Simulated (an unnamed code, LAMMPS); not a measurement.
# Molecular dynamics of a frame of glassy nearly rigid carbon from 5000 K, run at 300 K (123 atoms)

Wanted: a short trajectory of a frame of glassy nearly rigid carbon from 5000 K, run at 300 K (123 atoms) with its pair distributions.

Method: Kohn-Sham DFT, PBE, PAW (set soft_2), plane waves, in the unnamed code.

**1. The starting structure**

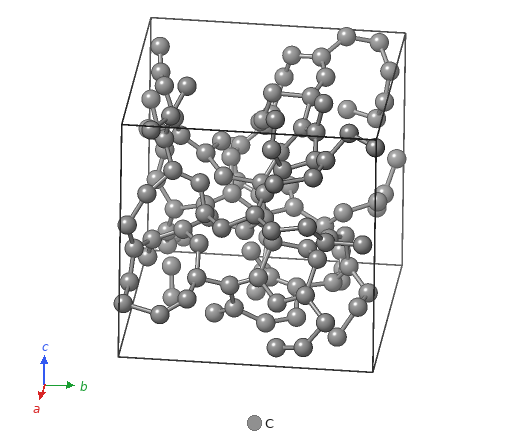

The cell as given, slightly off an axis (carbon grey). Bonds to atoms that aren't drawn are left out. Some periodic images of atoms are drawn too.

The cell holds 123 atoms: 123 C. Its edges and angles: a = 11.085 Å, b = 11.085 Å, c = 11.085 Å, α = 90.0°, β = 90.0°, γ = 90.0°. 123 atoms (123 C) placed at random at 1.8 g/cm³, melted at 6000 K for 10 ps at fixed volume with the LCBOP (Los and Fasolino, Phys. Rev. B 68, 024107 (2003)). Snapshot at the end of a hold of 5 ps at 5000 K and fixed volume.

Limits known from the start: The network of bonds at the start is that of the classical potential that made the cell. The cell was made at 5000 K but the dynamics is set to 300 K: the trajectory isn't one at 5000 K. The Brillouin zone is sampled at Γ only, in a cell whose shortest periodic width is 11 Å.

**2. How the cell was made**

A classical potential makes the cell.

This step: classical MD, LCBOP (Los and Fasolino, Phys. Rev. B 68, 024107 (2003)) (LAMMPS 22 Jul 2025 - Update 4).

The input, in.lmp:

```
# melt-quench of C123
units metal
atom_style atomic
boundary p p p
region box block 0 11.0851 0 11.0851 0 11.0851
create_box 1 box
mass 1 12.0110   # C
create_atoms 1 random 123 676399 NULL overlap 1.6 maxtry 2000
pair_style lcbop
pair_coeff * * C.lcbop C
neigh_modify delay 0 every 1 check yes
thermo_style custom step time temp pe press density
thermo_modify norm yes
timestep 0.0005
thermo 100
min_style cg
minimize 1e-4 1e-4 200 2000
reset_timestep 0
velocity all create 6000 676400 mom yes dist gaussian
fix lim all nve/limit 0.05
fix lan all langevin 6000 6000 0.05 676401 zero yes
thermo 500
run 1000 post no
unfix lim
unfix lan
thermo 3333
fix md all nvt temp 6000 6000 0.05
run 20000 post no
unfix md
thermo 2000
fix md all nvt temp 6000 5000 0.05
run 6000 post no
unfix md
compute msd all msd com yes
# [... 11 lines left out ...]
thermo 5000
fix md all nvt temp 300 300 0.05
run 10000 post no
unfix md
thermo 100
min_style cg
minimize 0 1e-3 2000 20000
write_dump all custom glass.dump id type xs ys zs modify sort id
```

Run with:

```console
$ lmp -in in.lmp -log none -nocite
```

Numbers of over 12 decimals in the logs are rounded to 6 here.

Log:

```text
LAMMPS (22 Jul 2025 - Update 4)
Created orthogonal box = (0 0 0) to (11.0851 11.0851 11.0851)
Created 123 atoms
   Step          Time           Temp          PotEng         Press         Density
         0   0              0             -1.8407269     -284433.26      1.8010032
        74   0.037          0             -5.571634       31863.16       1.8010032
Minimization stats:
  Stopping criterion = energy tolerance
  Energy initial, next-to-last, final =
     -1.84072686257707  -5.57108925643837  -5.57163400504145
  Force two-norm initial, final = 110.99715 2.6749033
  Iterations, force evaluations = 74 120
   Step          Time           Temp          PotEng         Press         Density
         0   0              6000          -5.571634       106058.39      1.8010032
       500   0.25           6166.6086     -5.5189479      80052.736      1.8010032
      1000   0.5            6919.5675     -5.7634827     -4512.8692      1.8010032
   Step          Time           Temp          PotEng         Press         Density
      1000   0.5            6919.5675     -5.7634827     -4512.8923      1.8010032
      3333   1.6665         6156.5259     -5.8083467     -14629.346      1.8010032
[... 5 lines left out ...]
[... 1 line left out ...]
   Step          Time           Temp          PotEng         Press         Density
[... 5 lines left out ...]
   Step          Time           Temp          PotEng         Press         Density
[... 6 lines left out ...]
== T5000: mean square displacement over the hold 0.85 A^2
   Step          Time           Temp          PotEng         Press         Density
[... 12 lines left out ...]
   Step          Time           Temp          PotEng         Press         Density
[... 2 lines left out ...]
     65000   32.5           312.29416     -6.8758144     -145662.11      1.8010032
     65800   32.9           243.24972     -6.8778394     -148532.64      1.8010032
   Step          Time           Temp          PotEng         Press         Density
     65800   32.9           243.24972     -6.8778394     -148532.64      1.8010032
     65860   32.93          243.24972     -6.9146276     -149093.5       1.8010032
Minimization stats:
  Stopping criterion = force tolerance
  Energy initial, next-to-last, final =
     -6.87783941196339  -6.91462758770299  -6.91462758782472
  Force two-norm initial, final = 19.389962 0.00096096426
  Iterations, force evaluations = 60 120
```

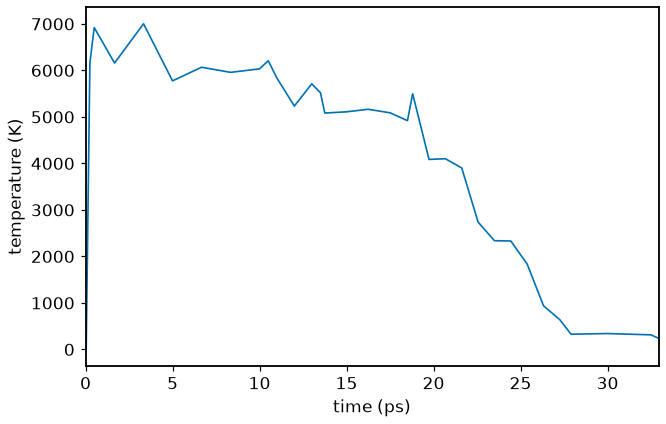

Temperature, plotted against time.

**3. Dynamics started at 300 K**

A Langevin thermostat couples each atom to a heat bath, at the price of damped dynamics. The time step is 1.0 fs.

The input, input.yaml:

```yaml
crystal:
  lattice:
    - [11.0851, 0.0, 0.0]
    - [0.0, 11.0851, 0.0]
    - [0.0, 0.0, 11.0851]
  atoms:
    - { symbol: C, position: [0.54626, 0.06032, 0.22634] }
    - { symbol: C, position: [0.64165, 0.65839, 0.04983] }
    - { symbol: C, position: [0.3106, 0.36213, 0.41074] }
    - { symbol: C, position: [0.246, 0.06441, 0.99355] }
    - { symbol: C, position: [0.72857, 0.57057, 0.40919] }
    - { symbol: C, position: [0.05018, 0.97834, 0.48064] }
    - { symbol: C, position: [0.72418, 0.28018, 0.37946] }
    - { symbol: C, position: [0.31775, 0.4807, 0.32897] }
    - { symbol: C, position: [0.44977, 0.10529, 0.92083] }
    - { symbol: C, position: [0.88769, 0.51596, 0.59318] }
    - { symbol: C, position: [0.31941, 0.80084, 0.3605] }
    - { symbol: C, position: [0.60002, 0.77674, 0.37792] }
    - { symbol: C, position: [0.01477, 0.32843, 0.47393] }
    - { symbol: C, position: [0.62959, 0.72243, 0.84487] }
    - { symbol: C, position: [0.12952, 0.56928, 0.93503] }
    - { symbol: C, position: [0.90235, 0.98618, 0.92132] }
    - { symbol: C, position: [0.28212, 0.46475, 0.71295] }
    - { symbol: C, position: [0.13125, 0.01013, 0.58275] }
    - { symbol: C, position: [0.74319, 0.73362, 0.77624] }
    - { symbol: C, position: [0.27712, 0.03501, 0.77879] }
    - { symbol: C, position: [0.16311, 0.68902, 0.95076] }
    - { symbol: C, position: [0.10895, 0.56449, 0.36475] }
    - { symbol: C, position: [0.34453, 0.46529, 0.01301] }
    - { symbol: C, position: [0.19999, 0.94337, 0.79197] }
    - { symbol: C, position: [0.49843, 0.56884, 0.68721] }
    - { symbol: C, position: [0.74984, 0.02908, 0.35425] }
    - { symbol: C, position: [0.95637, 0.01175, 0.21059] }
    - { symbol: C, position: [0.43334, 0.14185, 0.13989] }
    - { symbol: C, position: [0.71754, 0.17264, 0.68424] }
    - { symbol: C, position: [0.32348, 0.07111, 0.66326] }
    - { symbol: C, position: [0.01969, 0.34883, 0.32804] }
    - { symbol: C, position: [0.56432, 0.50543, 0.5819] }
    [... 85 atom lines left out ...]
    - { symbol: C, position: [0.96782, 0.80797, 0.18636] }
    - { symbol: C, position: [0.38642, 0.4874, 0.77055] }
    - { symbol: C, position: [0.81112, 0.00685, 0.48147] }
    - { symbol: C, position: [0.13765, 0.90581, 0.68902] }
    - { symbol: C, position: [0.27288, 0.72338, 0.27595] }
    - { symbol: C, position: [0.86295, 0.60532, 0.20933] }
kpoints:
  mp_grid: { grid: [1, 1, 1] }
hamiltonian:
  xc: pbe
scf:
  occupations: { method: gaussian, width: 0.025 }
output:
  forces: true
md:
  timestep: 1.0
  n_steps: 131
  ensemble: nvt_langevin
  temperature: 300
  initial_velocities: maxwell_boltzmann
  seed: 2136
```

Run with:

```console
$ dft run input.yaml --threads 4 --pin off --max-ram 8192MiB --backend cpu --events-out ev --progress --plain --runs-dir out
```

Log:

```text
Warning: md: disabling space-group detection — thermal motion breaks the input geometry's symmetry, so no spatial operation reduces the k-mesh or symmetrises the density; time reversal is kept, so that k and −k are solved as one point where they differ and the mesh holds both, and exact exchange and, on two spinor components, a DFT+U term hold to it where the run has them: [...]
Engine: dft, aarch64-unknown-linux-gnu
Pseudopotentials: kind: paw
Pseudopotential: C, paw, valence charge 4, recommended cutoff 420 eV (normal), C.paw
[... 5 lines on functional and potentials left out ...]
Crystal: 123 atoms, lattice volume = 1362.131 Å³
Basis set: ecut = 420 eV, 26745 PW (Γ), exchange–correlation on 150×150×150 points (8 copies of the dense FFT grid, shifted against one another)
Bands: 369, of which v1, the nominal top of the filled ones, is band 246 counted from 1 (245 counted from 0)
Symmetry: 1 space group operations
k-points: 1
[... 3 lines on functional and potentials left out ...]
Initial density: superposition of atomic densities (neutral atoms: chi_scale 0, normalization atom), corrected by the library's trained network
Initial wavefunctions: pseudopotential atomic-orbital guess
Functional: x = pbe(κ = 0.804, μ = 0.219515), c = pbe(β = 0.066725)
SCF iter   1: F=—  HF=-30668.557250 eV  |F-HF|=—  |Δ(HF+E_count)|=         —  Δρ=1.62e-2  dr2=5.96e0  ethr=1.77e-3  ⟨swp⟩=6.0  Hψ=1604  notcnv=0  defer=60
preconditioner: auto → LDOS  [insulator: Δε(μ)=0.025 eV  Ē_g=12.228 eV  σ=0.025 eV  W_gap=0.52  n_scr=256 (ndim 8)  ℏωp=22.3 eV  f_vac=0.134  D(μ)=70.26/eV (n_scr^D=690)  ε∞_Penn≈4.3  β→1.0]
SCF iter   2: F=—  HF=-30668.002916 eV  |F-HF|=—  |Δ(HF+E_count)|=   5.54e-1  Δρ=8.30e-3  dr2=1.38e0  ethr=1.21e-3  ⟨swp⟩=2.0  Hψ=501  notcnv=0  defer=110
SCF iter   3: F=—  HF=-30667.880248 eV  |F-HF|=—  |Δ(HF+E_count)|=   1.23e-1  Δρ=3.45e-3  dr2=3.25e-1  ethr=2.81e-4  ⟨swp⟩=2.0  Hψ=411  notcnv=0  defer=110
SCF iter   4: F=—  HF=-30667.857597 eV  |F-HF|=—  |Δ(HF+E_count)|=   2.27e-2  Δρ=1.99e-3  dr2=1.02e-1  ethr=6.60e-5  ⟨swp⟩=2.0  Hψ=463  notcnv=0  defer=110
SCF iter   5: F=—  HF=-30667.848610 eV  |F-HF|=—  |Δ(HF+E_count)|=   8.99e-3  Δρ=1.01e-3  dr2=2.51e-2  ethr=2.06e-5  ⟨swp⟩=2.0  Hψ=301  notcnv=0  defer=110
SCF iter   6: F=—  HF=-30667.846733 eV  |F-HF|=—  |Δ(HF+E_count)|=   1.88e-3  Δρ=5.29e-4  dr2=6.66e-3  ethr=5.11e-6  ⟨swp⟩=2.0  Hψ=309  notcnv=0  defer=110
SCF iter   7: F=—  HF=-30667.846212 eV  |F-HF|=—  |Δ(HF+E_count)|=   5.22e-4  Δρ=2.68e-4  dr2=1.68e-3  ethr=1.35e-6  ⟨swp⟩=2.0  Hψ=451  notcnv=0  defer=110
SCF iter   8: F=—  HF=-30667.846074 eV  |F-HF|=—  |Δ(HF+E_count)|=   1.37e-4  Δρ=1.36e-4  dr2=4.58e-4  ethr=3.41e-7  ⟨swp⟩=2.0  Hψ=318  notcnv=0  defer=110
SCF iter   9: F=—  HF=-30667.846046 eV  |F-HF|=—  |Δ(HF+E_count)|=   2.80e-5  Δρ=6.72e-5  dr2=1.16e-4  ethr=9.31e-8  ⟨swp⟩=2.0  Hψ=309  notcnv=0  defer=110
SCF iter  10: F=—  HF=-30667.846031 eV  |F-HF|=—  |Δ(HF+E_count)|=   1.51e-5  Δρ=3.60e-5  dr2=3.47e-5  ethr=2.37e-8  ⟨swp⟩=2.0  Hψ=335  notcnv=0  defer=110
SCF iter  11: F=—  HF=-30667.844060 eV  |F-HF|=—  |Δ(HF+E_count)|=   1.97e-3  Δρ=1.95e-5  dr2=9.95e-6  ethr=7.06e-9  ⟨swp⟩=2.0  Hψ=370  notcnv=0  defer=110
SCF iter  12: F=—  HF=-30667.844059 eV  |F-HF|=—  |Δ(HF+E_count)|=   6.24e-7  Δρ=9.21e-6  dr2=2.09e-6  ethr=2.02e-9  ⟨swp⟩=2.0  Hψ=401  notcnv=0  defer=110
SCF iter  13: F=—  HF=-30667.844059 eV  |F-HF|=—  |Δ(HF+E_count)|=   1.40e-7  Δρ=5.03e-6  dr2=6.42e-7  ethr=4.26e-10  ⟨swp⟩=2.0  Hψ=451  notcnv=0  defer=110
SCF iter  14: F=—  HF=-30667.844059 eV  |F-HF|=—  |Δ(HF+E_count)|=   5.14e-8  Δρ=2.41e-6  dr2=1.42e-7  ethr=1.31e-10  ⟨swp⟩=2.0  Hψ=307  notcnv=0  defer=110
SCF iter  15: F=-30667.844059 eV  HF=-30667.844059 eV  |F-HF|=3.35e-8  |Δ(HF+E_count)|=   9.23e-9  Δρ=1.35e-6  dr2=4.26e-8  ethr=2.03e-11  ⟨swp⟩=3.0  Hψ=851  notcnv=0
SCF 1 converged in 15 iterations: F = -30667.844059 eV  dr2 = 4.26e-8
  greatest PAW one-centre occupation: 0.727 electrons in one spin orbital (limit 2), on the C atom at site 48 (counted from 0), in its partial waves of l = 0
md step     0: t =     0.00 fs  T =   297.6 K  F+E_penalty+E_count = -30667.84405867 eV  E_kin = 4.730916 eV  (15 SCF iters)
[... from here on, the SCF cycles and remarks between the steps are left out ...]
md step     1: t =     1.00 fs  T =   398.0 K  F+E_penalty+E_count = -30669.44327051 eV  E_kin = 6.328383 eV  (13 SCF iters)
md step     2: t =     2.00 fs  T =   670.8 K  F+E_penalty+E_count = -30673.98403132 eV  E_kin = 10.664260 eV  (13 SCF iters)
md step     3: t =     3.00 fs  T =  1076.7 K  F+E_penalty+E_count = -30680.51237034 eV  E_kin = 17.118857 eV  (12 SCF iters)
md step     4: t =     4.00 fs  T =  1529.0 K  F+E_penalty+E_count = -30688.00084414 eV  E_kin = 24.309251 eV  (13 SCF iters)
md step     5: t =     5.00 fs  T =  1980.0 K  F+E_penalty+E_count = -30695.52864387 eV  E_kin = 31.480367 eV  (10 SCF iters)
md step     6: t =     6.00 fs  T =  2372.3 K  F+E_penalty+E_count = -30702.43074615 eV  E_kin = 37.717369 eV  (11 SCF iters)
md step     7: t =     7.00 fs  T =  2680.1 K  F+E_penalty+E_count = -30708.26453608 eV  E_kin = 42.611163 eV  (9 SCF iters)
md step     8: t =     8.00 fs  T =  2925.8 K  F+E_penalty+E_count = -30712.81738745 eV  E_kin = 46.517959 eV  (8 SCF iters)
md step     9: t =     9.00 fs  T =  3075.8 K  F+E_penalty+E_count = -30715.97780224 eV  E_kin = 48.902823 eV  (7 SCF iters)
md step    10: t =    10.00 fs  T =  3152.0 K  F+E_penalty+E_count = -30717.71568972 eV  E_kin = 50.113910 eV  (16 SCF iters)
md step    11: t =    11.00 fs  T =  3099.7 K  F+E_penalty+E_count = -30718.13362535 eV  E_kin = 49.281355 eV  (10 SCF iters)
md step    12: t =    12.00 fs  T =  3022.0 K  F+E_penalty+E_count = -30717.50130018 eV  E_kin = 48.046804 eV  (6 SCF iters)
md step    13: t =    13.00 fs  T =  2870.4 K  F+E_penalty+E_count = -30716.23968551 eV  E_kin = 45.636235 eV  (8 SCF iters)
md step    14: t =    14.00 fs  T =  2748.1 K  F+E_penalty+E_count = -30714.87408079 eV  E_kin = 43.692664 eV  (9 SCF iters)
md step    15: t =    15.00 fs  T =  2623.2 K  F+E_penalty+E_count = -30713.75717643 eV  E_kin = 41.706835 eV  (10 SCF iters)
md step    16: t =    16.00 fs  T =  2524.8 K  F+E_penalty+E_count = -30712.99398037 eV  E_kin = 40.142195 eV  (10 SCF iters)
md step    17: t =    17.00 fs  T =  2458.9 K  F+E_penalty+E_count = -30712.68315157 eV  E_kin = 39.093699 eV  (9 SCF iters)
md step    18: t =    18.00 fs  T =  2427.0 K  F+E_penalty+E_count = -30712.98727223 eV  E_kin = 38.587617 eV  (9 SCF iters)
md step    19: t =    19.00 fs  T =  2429.9 K  F+E_penalty+E_count = -30714.01693195 eV  E_kin = 38.632881 eV  (10 SCF iters)
md step    20: t =    20.00 fs  T =  2488.4 K  F+E_penalty+E_count = -30715.70079892 eV  E_kin = 39.563051 eV  (14 SCF iters)
md step    21: t =    21.00 fs  T =  2561.1 K  F+E_penalty+E_count = -30717.71252482 eV  E_kin = 40.718238 eV  (11 SCF iters)
md step    22: t =    22.00 fs  T =  2649.3 K  F+E_penalty+E_count = -30719.59262518 eV  E_kin = 42.120759 eV  (10 SCF iters)
md step    23: t =    23.00 fs  T =  2674.5 K  F+E_penalty+E_count = -30720.94348685 eV  E_kin = 42.521096 eV  (9 SCF iters)
[...]
md step   124: t =   124.00 fs  T =  1270.7 K  F+E_penalty+E_count = -30749.03610561 eV  E_kin = 20.202822 eV  (8 SCF iters)
md step   125: t =   125.00 fs  T =  1250.5 K  F+E_penalty+E_count = -30749.24085132 eV  E_kin = 19.881525 eV  (9 SCF iters)
md step   126: t =   126.00 fs  T =  1246.0 K  F+E_penalty+E_count = -30749.38505566 eV  E_kin = 19.810205 eV  (8 SCF iters)
md step   127: t =   127.00 fs  T =  1220.2 K  F+E_penalty+E_count = -30749.47306249 eV  E_kin = 19.400287 eV  (8 SCF iters)
md step   128: t =   128.00 fs  T =  1217.8 K  F+E_penalty+E_count = -30749.53524113 eV  E_kin = 19.362340 eV  (9 SCF iters)
md step   129: t =   129.00 fs  T =  1202.1 K  F+E_penalty+E_count = -30749.63547752 eV  E_kin = 19.111841 eV  (9 SCF iters)
md step   130: t =   130.00 fs  T =  1181.9 K  F+E_penalty+E_count = -30749.78768392 eV  E_kin = 18.790459 eV  (9 SCF iters)
md step   131: t =   131.00 fs  T =  1177.9 K  F+E_penalty+E_count = -30750.00386388 eV  E_kin = 18.727830 eV  (9 SCF iters)
SCF converged after 9 iterations
Free energy (F): -30750.003864 eV
Harris-Foulkes:  -30750.003864 eV  (|F-HF|=4.30e-8)
Internal energy: -30750.001314 eV  (E = F + TS)
E sigma→0 (E₀):  -30750.002589 eV
Entropy (-TS):   -0.002550 eV (-0.021 meV/atom)
Fermi energy:    4.492771 eV
--- Per-component energies (eV) ---
  E_band       = -1963.385925
  E_kinetic    = 10842.486484
  E_local      = -29119.891963  (includes V_loc(G=0)·N_el)
  E_nonlocal   = 3307.559883
  E_hartree    = 10482.905459
  E_xc         = -5796.334636
  E_vxc        = -7169.422266  (∫ρ·V_xc dr)
  E_paw        = -12181.578491  (= ΣΔE_a)
  E_vpaw       = -789.930740  (= ΣTr[D̂ρ^β])
  E_aug_tail   = 0.000916  (compensation charges beyond the density's cutoff)
  E_ewald      = -8285.148965
  E_smearing   = -0.002550  (= −TS)
  E_closure    = 0.000000  (closes the sum)
  Σ components = -30750.003864   (vs F -30750.003864, Δ=0.00e0)
--- Forces (eV/Å), atoms counted from 1 ---
  atom   1  C     -1.97050790     1.67134895    -1.20564851
  atom   2  C     -0.21369833    -0.13503205     0.22551612
  atom   3  C     -2.34777849    -2.07534503     2.93526444
  atom   4  C      0.12221496     1.10463926     0.38230942
  atom   5  C     -1.33633605     1.73364033     3.42152483
  atom   6  C     -0.98282152     0.44942705    -0.54002750
  atom   7  C     -0.83003579    -0.29654745     1.99372609
  atom   8  C     -1.90796716     2.11402809     0.46733334
  atom   9  C      1.41426491    -1.55734250    -0.43117573
  atom  10  C     -0.44987775     1.61537736     2.87994856
  atom  11  C     -1.54297820     0.53432068     0.42027315
  atom  12  C      1.97596551    -1.36398429     0.26593389
  atom  13  C     -0.42297411    -0.89566507    -0.39795826
  atom  14  C     -0.55387686    -1.38145997    -0.11745148
[...]
atom 122  C      1.07544597     2.63586953    -2.15900272
  atom 123  C      0.77843020     0.11009553    -0.55979031
  max |Σ_I F_I| component: 3.50e-5 eV/Å
--- MD trajectory: 131 steps, t = 0.0 → 131.0 fs ---
  final state: T = 1177.9 K   F+E_penalty+E_count = -30750.00386388 eV   E_kin = 18.727830 eV
```

The job ended after 31 min (4 threads of Arm Neoverse V2, shared host; peak memory 1.7 GiB; 1.9 h of CPU time).

In the SCF lines HF is the Harris–Foulkes energy and dr2 the Hartree energy of the density residual, in eV; the loop may stop once dr2 is under the threshold and the program's other checks hold. Hψ counts applications of the Hamiltonian.

The program notes that it switched symmetry off.

The trajectory, sampled:

| time (fs) | T (K) | potential (meV/atom) |
| --- | --- | --- |
| 0.0 | 298 | 0.0 |
| 9.0 | 3076 | -391.3 |
| 17.0 | 2459 | -364.5 |
| 26.0 | 2500 | -428.6 |
| 35.0 | 2246 | -437.8 |
| 44.0 | 2425 | -508.6 |
| 52.0 | 1933 | -488.7 |
| 61.0 | 1831 | -516.9 |
| 70.0 | 1827 | -553.0 |
| 79.0 | 1740 | -579.2 |
| 87.0 | 1487 | -577.2 |
| 96.0 | 1501 | -609.1 |
| 105.0 | 1356 | -620.0 |
| 114.0 | 1257 | -630.5 |
| 122.0 | 1279 | -654.7 |
| 131.0 | 1178 | -668.0 |

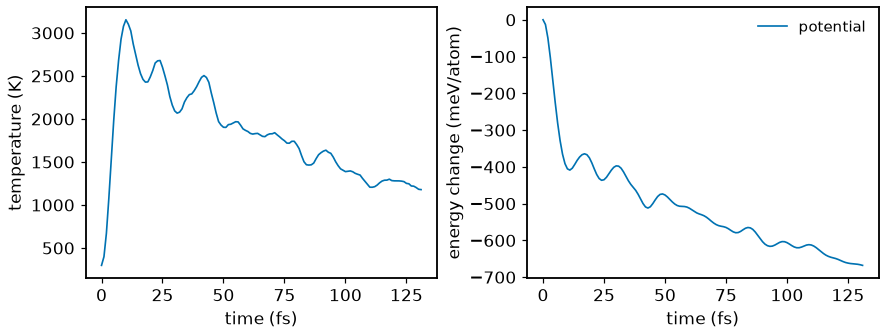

Temperature and energies against time.

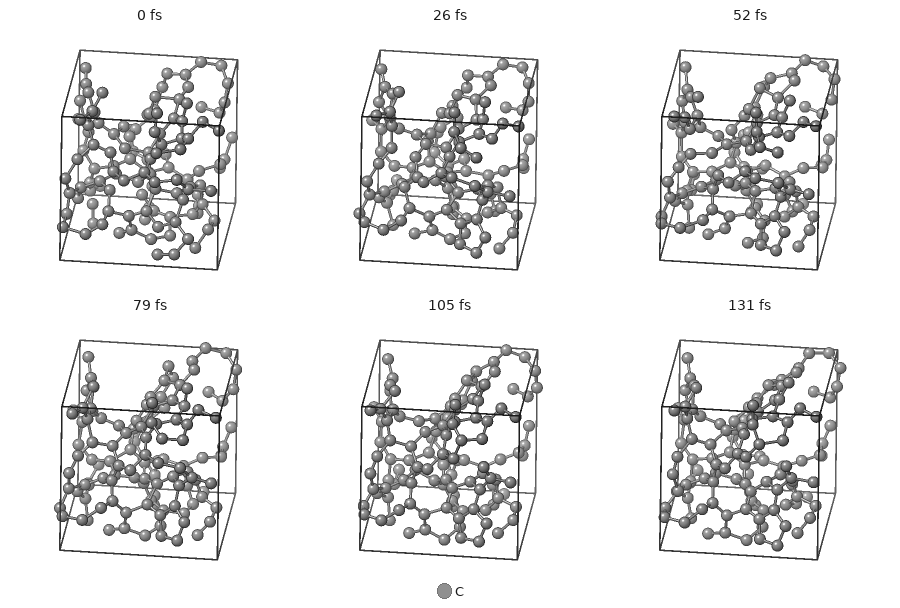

6 frames of the run. Bonds to atoms that aren't drawn are left out.

Mean square displacement from the first frame to the last: C 0.49 Å².

Table of mean square displacement by time lag:

| time lag (fs) | mean square displacement (Å²) |
| --- | --- |
| 1.0 | 3.8e-4 |
| 9.0 | 0.0272 |
| 14.0 | 0.0544 |
| 22.0 | 0.0924 |
| 30.0 | 0.123 |
| 36.0 | 0.147 |
| 44.0 | 0.178 |
| 52.0 | 0.206 |
| 57.0 | 0.224 |
| 66.0 | 0.257 |

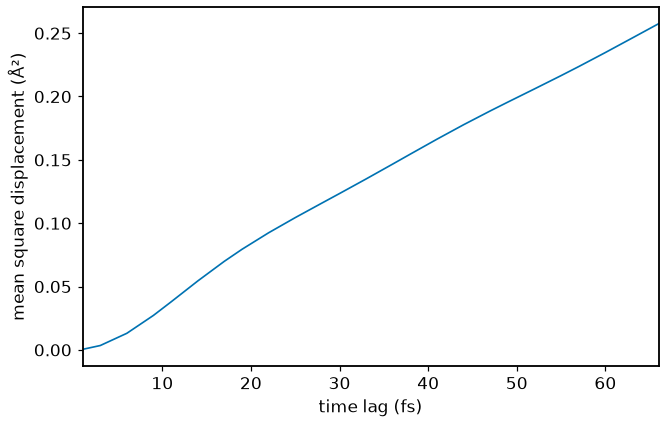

Mean square displacement against time lag.

Over the second half of 131 fs the temperature averages 1465 K, falling from about 1768 to 1252 K (means over the first and last quarter of that half). The atoms reach a mean square displacement of 0.49 Å² at the end; the farthest move is 1.56 Å. The mean temperature of 1465 K lies well off the 300 K of the input, so the thermostat hasn't yet brought the run to equilibrium. The count of bonds goes from 179 in the first frame to 186 in the last, by one set of cutoffs: 4 pairs passed out of them and 11 came within. The run spans 0.13 ps, too short for its means to be equilibrium values.

[end of part 1 of 2]

[Logs are printed without paths, hosts, clocks, repeated set-up lines and the standing remarks that a program may print on its own settings, such as how far it seeks lower states.]

[Hosts, paths, dates, database ids (printed as entryN), source tags and the programs' standing remarks are cut or masked in the printed files.]
